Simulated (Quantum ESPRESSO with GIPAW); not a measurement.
# ¹³C powder pattern of CHO₂·H₂O at rest

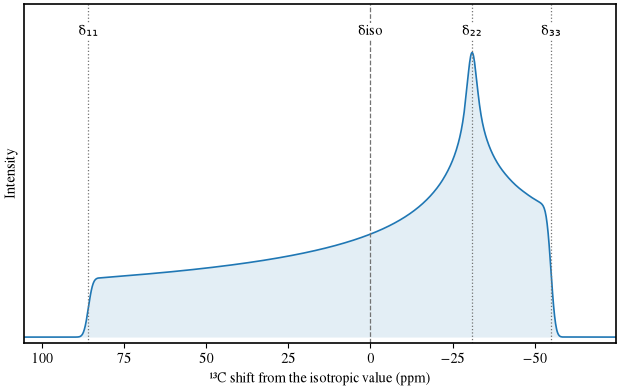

CHO₂·H₂O (space group P2₁/c, No. 14). GIPAW with PBEsol, as programmed for Quantum ESPRESSO, gave the shielding tensors, with the atoms as given. The plot shows what the C site would give in a powder that doesn't spin, from the shielding tensor alone; couplings to other nuclei are left out, and 2.6 ppm of broadening is added. No reference line is used, so all values count from the isotropic shift.

Each C atom has two O and one C at 1.21 to 1.53 Å. The pattern begins at δ₁₁ = 85.9 ppm, peaks at δ₂₂ = −30.9 ppm and ends at δ₃₃ = −55.0 ppm: the shifts with the field along each of the tensor's own axes. The span is 140.9 ppm. Fast spinning at the magic angle would gather all this into one line at zero, the mean of the three. The most shielded direction (δ₃₃) stands at right angles to the plane of the three O and C neighbours.

Unless a measurement is named, the values are calculated.

Measured cost of this study's runs, whether or not they are used above (PBEsol, H3CO3, 28 atoms, k-mesh 4×6×2, cutoff 55 Ry), all on 8 MPI ranks of Arm Neoverse V2, shared host:

| program | run | wall time |
| --- | --- | --- |
| Quantum ESPRESSO's pw.x | SCF | 2 min |
| Quantum ESPRESSO's gipaw.x | NMR shieldings | 14 min |

Each time is that of one step. Some steps read the files of earlier runs, which need not all be listed here.

[This study's Quantum ESPRESSO runs used a patched development version (8.0dev).]
